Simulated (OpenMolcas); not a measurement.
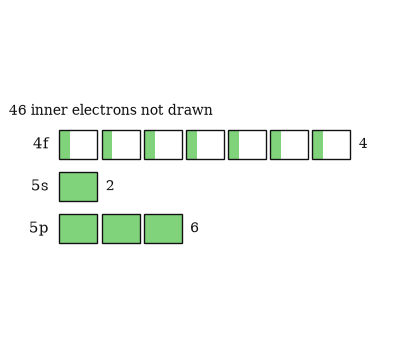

**Figure 1.** The outer shells of the leading configuration of the lowest level: a box for each of the 2l + 1 orbitals, shaded by the share of the shell that is filled, with the electron count at the right.

**Nd²⁺: multiconfigurational calculation (part 1 of 2)**

Nd²⁺, among 3 point charges of −2 e at 2.73 Å, trigonal planar (D3h), whose field is part of the energies. Computed at this level: state-averaged CASSCF, active space 4 electrons in the shell 4f, basis ANO-RCC-VDZP, DKH2 scalar Hamiltonian, spin-orbit coupling by RASSI with atomic mean-field integrals (OpenMolcas).

## Input
```
&GATEWAY
Coord
1

Nd 0.0 0.0 0.0
Basis=ANO-RCC-VDZP
Group=NoSym
NoMove
AngMom=0.0 0.0 0.0
AMFI
XField
3 Angstrom 0
2.730000 0.000000 0.000000 -2.000000
-1.365000 2.364249 0.000000 -2.000000
-1.365000 -2.364249 0.000000 -2.000000
&SEWARD
&RASSCF
FileOrb=start.orb
Symmetry=1
Spin=5
nActEl=4 0 0
Inactive=27
Ras2=7
CIRoot=35 35 1
SDav=35
CIMx=300
Iter=120 100
PrWF=0.3
OrbListing=Nothing
MaxOrb=0
>>> COPY $Project.JobIph JOB001
&RASSCF
FileOrb=start.orb
Symmetry=1
Spin=3
nActEl=4 0 0
Inactive=27
Ras2=7
CIRoot=162 162 1
SDav=210
CIMx=300
Iter=120 100
PrWF=0.3
OrbListing=Nothing
MaxOrb=0
CIOnly
>>> COPY $Project.JobIph JOB002
&RASSCF
FileOrb=start.orb
Symmetry=1
Spin=1
nActEl=4 0 0
Inactive=27
Ras2=7
CIRoot=162 162 1
SDav=196
CIMx=300
Iter=120 100
PrWF=0.3
OrbListing=Nothing
MaxOrb=0
CIOnly
>>> COPY $Project.JobIph JOB003
&RASSI
NrOfJobIphs=3 32 106 31
1 2 3 4 5 6 7 8 9 10 11 12 13 14 15 16 17 18 19 20 21 22 23 24 25 26 27
28 29 30 31 32
1 2 3 4 5 6 7 8 9 10 11 12 13 14 15 16 17 18 19 20 21 22 23 24 25 26 27
28 29 30 31 32 33 34 35 36 37 38 39 40 41 42 43 44 45 46 47 48 49 50 51
52 53 54 55 56 57 58 59 60 61 62 63 64 65 66 67 68 69 70 71 72 73 74 75
76 77 78 79 80 81 82 83 84 85 86 87 88 89 90 91 92 93 94 95 96 97 98 99
100 101 102 103 104 105 106
1 2 3 4 5 6 7 8 9 10 11 12 13 14 15 16 17 18 19 20 21 22 23 24 25 26 27
28 29 30 31
IphNames
JOB001
JOB002
JOB003
EJob
SpinOrbit
DIPRint=1.0
SOCoupling=1000.0
Subsets=2
Property=9
'ANGMOM' 1 'ANGMOM' 2 'ANGMOM' 3 'MLTPL  1' 1 'MLTPL  1' 2 'MLTPL  1' 3
'AMFI' 1 'AMFI' 2 'AMFI' 3
SOProperty=3
'ANGMOM' 1 'ANGMOM' 2 'ANGMOM' 3
```

The file start.orb holds starting orbitals from an earlier step. A driver script formed the levels outside the program, from RASSI's spin-orbit matrix and the active-space energies, averaged over the components of each term or state.

Launched with:
```bash
OMP_NUM_THREADS=1 MOLCAS_MEM=2252 MOLCAS_PROJECT=a pymolcas a.inp > a.log  # once for each step of the input, in one work folder
```

## Output (extracts)
```
--- SEWARD ---
Basis set label: ND.ANO-RCC...7S6P4D2F1G.

      Electronic valence basis set:
      ------------------
      Associated Effective Charge  60.000000 au
      Associated Actual Charge     60.000000 au
      Nuclear Model: Point charge

      Shell  nPrim  nBasis  Cartesian Spherical Contaminant
         s      25       7        X
         p      22       6        X
         d      15       4                 X
         f      11       2                 X
         g       4       1                 X
                  Relativistic Douglas-Kroll-Hess integrals:
                    - DKH order of Hamiltonian: 2
                    - DKH order of Properties : 0
                  Atomic mean-field integrals
--- RASSCF ---
Wave function specifications:
      -----------------------------

      Number of closed shell electrons          54
      Number of electrons in active shells       4
      Max number of holes in RAS1 space          0
      Max nr of electrons in RAS3 space          0
      Number of inactive orbitals               27
      Number of active orbitals                  7
      Number of secondary orbitals              34
      Spin quantum number                      2.0
      State symmetry                             1
Orbital specifications:
      -----------------------

      Symmetry species                           1
                                                 a
      Frozen orbitals                            0
      Inactive orbitals                         27
      Active orbitals                            7
      RAS1 orbitals                              0
      RAS2 orbitals                              7
      RAS3 orbitals                              0
      Secondary orbitals                        34
      Deleted orbitals                           0
      Number of basis functions                 68
      Number of CSFs                            35
      Number of root(s) required                35
      Iter CI   SX   CI       RASSCF       Energy    max ROT     max BLB   max BLB  Level Ln srch  Step   QN
          iter iter root      energy       change     param      element    value   shift minimum  type update
 Nr of preliminary CI iterations:   1
      Total energies have been shifted. Add                -9000.00 au
        1   1    9    0  -617.72401269    0.00E+00  -3.55E-02   27  42 1  6.90E-02*  0.88   0.00    SX    NO
        2   1    9    0  -617.73965620   -1.56E-02*  1.03E-02   26  43 1 -2.55E-02*  0.79   0.00    SX    NO
        3   1    8    0  -617.74199904   -2.34E-03*  8.43E-03   26  43 1 -1.51E-02*  0.81   0.00    SX    NO
        4   1    8    0  -617.74257704   -5.78E-04*  6.66E-03   26  43 1 -9.00E-03*  0.80   0.00    SX    NO
        5   1    8    0  -617.74278751   -2.10E-04*  9.62E-03   26  43 1 -5.40E-03*  0.80   2.50    LS   YES
        6   1    8    0  -617.74292014   -1.33E-04*  7.88E-03   22  51 1  3.60E-03*  0.80   1.16    QN   YES
        7   1    7    0  -617.74298592   -6.58E-05*  8.45E-03   26  43 1  1.68E-03*  0.80   1.39    QN   YES
        8   1    8    0  -617.74302754   -4.16E-05*  9.65E-03   26  43 1  2.07E-03*  0.80   2.18    LS   YES
        9   1    8    0  -617.74304483   -1.73E-05*  3.50E-03   26  43 1  2.51E-03*  0.79   1.03    QN   YES
       10   1    7    0  -617.74306679   -2.20E-05*  4.45E-03   25  47 1 -1.29E-03*  0.80   2.29    LS   YES
        ...
       23   1    6    0  -617.74309399   -3.36E-08*  1.16E-04   27  56 1 -7.39E-05   0.80   1.00    QN   YES
       24   1    5    0  -617.74309402   -2.43E-08*  1.74E-04   27  56 1 -3.96E-05   0.80   2.50    LS   YES
       25   1    5    0  -617.74309403   -1.29E-08* -3.36E-05   19  48 1  3.18E-05   0.80   0.96    QN   YES
       26   1    5    0  -617.74309403   -3.22E-09  -3.08E-05   25  47 1  1.46E-05   0.80   1.86    QN   YES
      Convergence after 26 iterations
       27   1    5    0  -617.74309403   -1.20E-09  -3.08E-05   23  52 1 -3.05E-06   0.80   1.86    QN   YES
      Natural orbitals and occupation numbers for root  1
      sym 1:   0.500000   0.498304   0.500000   1.000000   0.500000   0.500000   0.501696
      Natural orbitals and occupation numbers for root  2
      sym 1:   0.499998   0.498530   0.500008   0.999984   0.500008   0.499998   0.501473
      Natural orbitals and occupation numbers for root  3
      sym 1:   0.493146   0.999973   0.506847   0.000027   1.000000   0.493153   0.506854
::    RASSCF root number  1 Total energy:  -9617.80530931
::    RASSCF root number  2 Total energy:  -9617.80530925
::    RASSCF root number  3 Total energy:  -9617.80453450
::    RASSCF root number  4 Total energy:  -9617.80453450
::    RASSCF root number  5 Total energy:  -9617.80389623
::    RASSCF root number  6 Total energy:  -9617.80389623
::    RASSCF root number  7 Total energy:  -9617.80331004
::    RASSCF root number  8 Total energy:  -9617.80325293
::    RASSCF root number  9 Total energy:  -9617.80273733
::    RASSCF root number 10 Total energy:  -9617.80273733
::    RASSCF root number 11 Total energy:  -9617.80235991
::    RASSCF root number 12 Total energy:  -9617.80235991
::    RASSCF root number 13 Total energy:  -9617.80222462
::    RASSCF root number 14 Total energy:  -9617.74481509
::    RASSCF root number 15 Total energy:  -9617.74481509
::    RASSCF root number 16 Total energy:  -9617.74465936
::    RASSCF root number 17 Total energy:  -9617.74455670
::    RASSCF root number 18 Total energy:  -9617.74455670
::    RASSCF root number 19 Total energy:  -9617.74329271
::    RASSCF root number 20 Total energy:  -9617.74185745
::    RASSCF root number 21 Total energy:  -9617.74182081
::    RASSCF root number 22 Total energy:  -9617.70924856
::    RASSCF root number 23 Total energy:  -9617.70869590
::    RASSCF root number 24 Total energy:  -9617.70869590
::    RASSCF root number 25 Total energy:  -9617.70858287
::    RASSCF root number 26 Total energy:  -9617.70858287
::    RASSCF root number 27 Total energy:  -9617.70751377
::    RASSCF root number 28 Total energy:  -9617.70751377
::    RASSCF root number 29 Total energy:  -9617.70689445
::    RASSCF root number 30 Total energy:  -9617.70687525
--- RASSCF ---
Wave function specifications:
      -----------------------------

      Number of closed shell electrons          54
      Number of electrons in active shells       4
      Max number of holes in RAS1 space          0
      Max nr of electrons in RAS3 space          0
      Number of inactive orbitals               27
      Number of active orbitals                  7
      Number of secondary orbitals              34
      Spin quantum number                      1.0
      State symmetry                             1
Orbital specifications:
      -----------------------

      Symmetry species                           1
                                                 a
      Frozen orbitals                            0
      Inactive orbitals                         27
      Active orbitals                            7
      RAS1 orbitals                              0
      RAS2 orbitals                              7
      RAS3 orbitals                              0
      Secondary orbitals                        34
      Deleted orbitals                           0
      Number of basis functions                 68
      Number of CSFs                           210
      Number of root(s) required               162
      Iter CI   SX   CI       RASSCF       Energy    max ROT     max BLB   max BLB  Level Ln srch  Step   QN
          iter iter root      energy       change     param      element    value   shift minimum  type update
 Nr of preliminary CI iterations:   1
        1   1    0    0 -9617.66152704    0.00E+00   0.00E+00   32  57 1 -6.38E-03*  0.00   0.00    SX    NO
      Natural orbitals and occupation numbers for root  1
      sym 1:   0.521667   0.599216   0.585841   0.594334   0.585841   0.599216   0.513885
      Natural orbitals and occupation numbers for root  2
      sym 1:   0.508306   0.593337   0.600877   0.533335   0.585466   0.595571   0.583109
      Natural orbitals and occupation numbers for root  3
      sym 1:   0.533391   0.596299   0.595704   0.594425   0.593184   0.578727   0.508270
::    RASSCF root number  1 Total energy:  -9617.73293524
::    RASSCF root number  2 Total energy:  -9617.73288056
::    RASSCF root number  3 Total energy:  -9617.73288056
::    RASSCF root number  4 Total energy:  -9617.73273865
::    RASSCF root number  5 Total energy:  -9617.73273865
::    RASSCF root number  6 Total energy:  -9617.73262707
::    RASSCF root number  7 Total energy:  -9617.73220336
::    RASSCF root number  8 Total energy:  -9617.73204506
::    RASSCF root number  9 Total energy:  -9617.73204506
::    RASSCF root number 10 Total energy:  -9617.73173778
::    RASSCF root number 11 Total energy:  -9617.73173778
::    RASSCF root number 12 Total energy:  -9617.73133193
::    RASSCF root number 13 Total energy:  -9617.73131609
::    RASSCF root number 14 Total energy:  -9617.73074305
::    RASSCF root number 15 Total energy:  -9617.73074305
::    RASSCF root number 16 Total energy:  -9617.71520511
::    RASSCF root number 17 Total energy:  -9617.71520511
::    RASSCF root number 18 Total energy:  -9617.71386315
::    RASSCF root number 19 Total energy:  -9617.71386315
::    RASSCF root number 20 Total energy:  -9617.71233965
::    RASSCF root number 21 Total energy:  -9617.71231056
::    RASSCF root number 22 Total energy:  -9617.71084654
::    RASSCF root number 23 Total energy:  -9617.71084654
::    RASSCF root number 24 Total energy:  -9617.70975537
::    RASSCF root number 25 Total energy:  -9617.70975537
::    RASSCF root number 26 Total energy:  -9617.70935256
::    RASSCF root number 27 Total energy:  -9617.70689106
::    RASSCF root number 28 Total energy:  -9617.70689106
::    RASSCF root number 29 Total energy:  -9617.70581455
::    RASSCF root number 30 Total energy:  -9617.70565569
--- RASSCF ---
Wave function specifications:
      -----------------------------

      Number of closed shell electrons          54
      Number of electrons in active shells       4
      Max number of holes in RAS1 space          0
      Max nr of electrons in RAS3 space          0
      Number of inactive orbitals               27
      Number of active orbitals                  7
      Number of secondary orbitals              34
      Spin quantum number                      0.0
      State symmetry                             1
Orbital specifications:
      -----------------------

      Symmetry species                           1
                                                 a
      Frozen orbitals                            0
      Inactive orbitals                         27
      Active orbitals                            7
      RAS1 orbitals                              0
      RAS2 orbitals                              7
      RAS3 orbitals                              0
      Secondary orbitals                        34
      Deleted orbitals                           0
      Number of basis functions                 68
      Number of CSFs                           196
      Number of root(s) required               162
      Iter CI   SX   CI       RASSCF       Energy    max ROT     max BLB   max BLB  Level Ln srch  Step   QN
          iter iter root      energy       change     param      element    value   shift minimum  type update
 Nr of preliminary CI iterations:   1
        1   1    0    0 -9617.60091246    0.00E+00   0.00E+00   32  57 1 -1.09E-02*  0.00   0.00    SX    NO
      Natural orbitals and occupation numbers for root  1
      sym 1:   0.415587   0.968141   0.354312   0.712022   0.415587   0.712022   0.422330
      Natural orbitals and occupation numbers for root  2
      sym 1:   0.208155   0.907110   0.415755   0.683782   0.742887   0.634948   0.407362
      Natural orbitals and occupation numbers for root  3
      sym 1:   0.648997   0.909151   0.726342   0.667692   0.215921   0.332926   0.498970
::    RASSCF root number  1 Total energy:  -9617.69126457
::    RASSCF root number  2 Total energy:  -9617.69111355
::    RASSCF root number  3 Total energy:  -9617.69111355
::    RASSCF root number  4 Total energy:  -9617.69068379
::    RASSCF root number  5 Total energy:  -9617.69068379
::    RASSCF root number  6 Total energy:  -9617.69021498
::    RASSCF root number  7 Total energy:  -9617.68961704
::    RASSCF root number  8 Total energy:  -9617.68893254
::    RASSCF root number  9 Total energy:  -9617.68893254
::    RASSCF root number 10 Total energy:  -9617.68784657
::    RASSCF root number 11 Total energy:  -9617.68784657
::    RASSCF root number 12 Total energy:  -9617.68656983
::    RASSCF root number 13 Total energy:  -9617.68655850
::    RASSCF root number 14 Total energy:  -9617.68501874
::    RASSCF root number 15 Total energy:  -9617.68501874
::    RASSCF root number 16 Total energy:  -9617.68300608
::    RASSCF root number 17 Total energy:  -9617.68300608
::    RASSCF root number 18 Total energy:  -9617.67637656
::    RASSCF root number 19 Total energy:  -9617.67637656
::    RASSCF root number 20 Total energy:  -9617.67451969
::    RASSCF root number 21 Total energy:  -9617.67451969
::    RASSCF root number 22 Total energy:  -9617.67431972
::    RASSCF root number 23 Total energy:  -9617.66816560
::    RASSCF root number 24 Total energy:  -9617.66816560
::    RASSCF root number 25 Total energy:  -9617.66659703
::    RASSCF root number 26 Total energy:  -9617.66645484
::    RASSCF root number 27 Total energy:  -9617.66432408
::    RASSCF root number 28 Total energy:  -9617.66432408
::    RASSCF root number 29 Total energy:  -9617.66272848
::    RASSCF root number 30 Total energy:  -9617.66272848
```

(Continued in part 2.) Outcome of the run: converged.

Run time: the OpenMolcas run behind this took 68 s on one thread of Arm Neoverse V2. The host was shared with other jobs, which can slow a run.
